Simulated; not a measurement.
# TlBr: electron bands

TlBr, cubic, space group Pm3̄m (No. 221), a = 3.980 Å. The plot shows bands computed with PBEsol (a plane-wave cutoff of 844 eV and 6 × 6 × 6 k-points). Dots are the computed points. Zero is the top of the valence band.

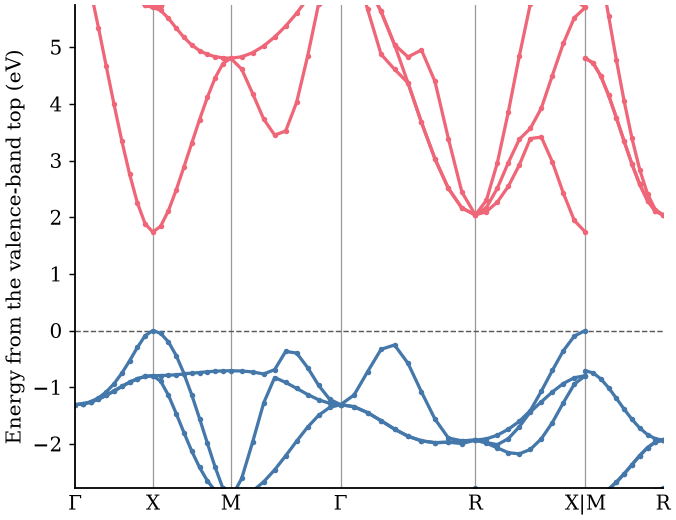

Both band edges lie at X on this path. The gap is 1.74 eV and direct on this path, to within 0.01 eV. PBEsol as a rule gives too small a gap, so the measured one is probably larger. No spin–orbit coupling is included, which for Tl changes the bands noticeably.

| point | highest filled (eV) | lowest empty (eV) | difference (eV) |
| --- | --- | --- | --- |
| Γ | −1.31 | 6.88 | 8.19 |
| X | 0.00 | 1.74 | 1.74 |
| M | −0.71 | 4.80 | 5.51 |
| R | −1.93 | 2.04 | 3.97 |

Some of these levels lie outside the frame of the plot.

Run time: 19 s on 4 threads of Intel Xeon at 2.50GHz (Skylake/Cascade Lake), shared host (SCF, optical response and bands, PBEsol, TlBr, 2 atoms, k-mesh 6×6×6, cutoff 843.6 eV, dense mesh 8×8×8).
